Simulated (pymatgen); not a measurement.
# Ca₃C₃Cl₂: X-ray and neutron lines compared

Ca₃C₃Cl₂ in the orthorhombic space group Cmcm; a = 3.841 Å, b = 13.420 Å and c = 11.523 Å (computed by DFT). Both patterns were computed from this one structure by kinematic theory, for Cu Kα radiation (1.5418 Å) and neutrons of 1 Å (nuclear scattering alone). The axis Q = 4π sin θ/λ doesn’t depend on the wavelength, so lines of the same planes stand at the same place.

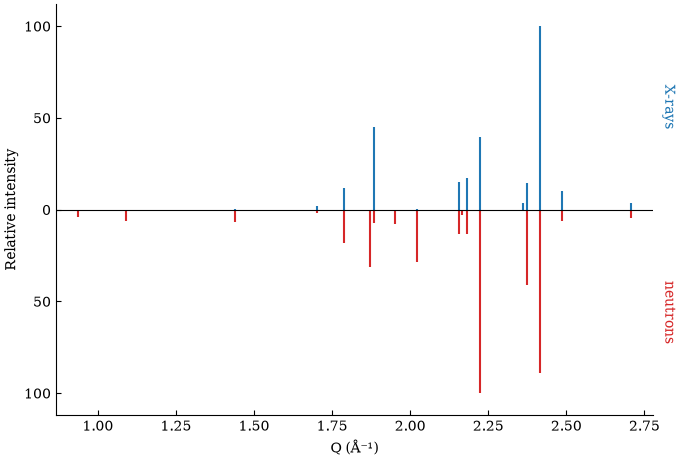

In the range that both cover, (132) (d = 2.600 Å) is the strongest line with X-rays and (131) (d = 2.825 Å) with neutrons. (131) goes from 40 % with X-rays to 100 % with neutrons. (023) goes from 45 % with X-rays to 7 % with neutrons. X-rays scatter from electrons, so Ca with 20 of them outweighs C with 6, and the atoms' scattering falls off towards high Q. Neutrons scatter from nuclei, without such a fall-off, and with scattering lengths that have nothing to do with the number of electrons: 4.7 fm for Ca, 9.6 fm for Cl and 6.6 fm for C. The X-ray pattern was computed with B factors of 0.8 to 1.1 Å², the neutron pattern with the atoms at rest. Both patterns are scaled to their strongest line in the range shown; lines under about 0.5 % are missing. The structure is taken as given: this run doesn't tell whether it is the form that the compound takes at room conditions.

Measured cost of the runs behind these results (pymatgen, Ca3C3Cl2), all on 1 thread of Arm Neoverse V2, shared host:

| run | wall time |
| --- | --- |
| X-ray powder pattern | 1.2 s |
| neutron powder pattern | 1.2 s |
